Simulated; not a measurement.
# Electron bands of Fe₃Ge by spin

Fe₃Ge in the cubic space group Pm3̄m; a = 3.661 Å. Calculated with the r²SCAN functional (a plane-wave cutoff of 500 eV and 10 × 10 × 10 k-points). The cell of 4 atoms carries a moment of 7.82 μB. Zero is the Fermi level, the same for both spins.

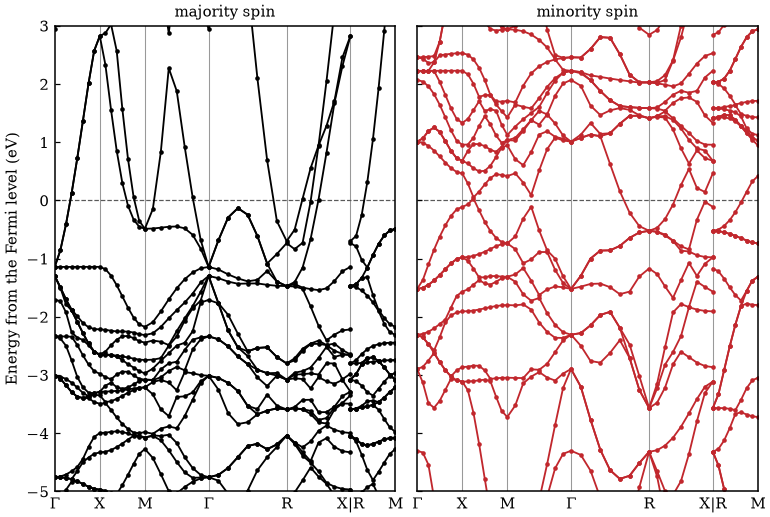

Three majority bands cross the Fermi level. Two minority bands cross the Fermi level. The bands are those of this one magnetic state; whether another order of the moments lies lower isn't tested here. The run leaves out spin–orbit coupling, which splits some of these bands by up to a few tenths of an eV. The structure is taken as given: this run doesn't tell whether it is the form that the compound takes at room conditions.

Measured cost: 18 s on 4 threads of Intel Xeon Platinum 8488C (Sapphire Rapids), shared host (SCF, states at listed k-points, bands and DOS, r2SCAN, spin-polarised, Fe3Ge, 4 atoms, k-mesh 10×10×10, cutoff 500 eV, dense mesh 14×14×14).
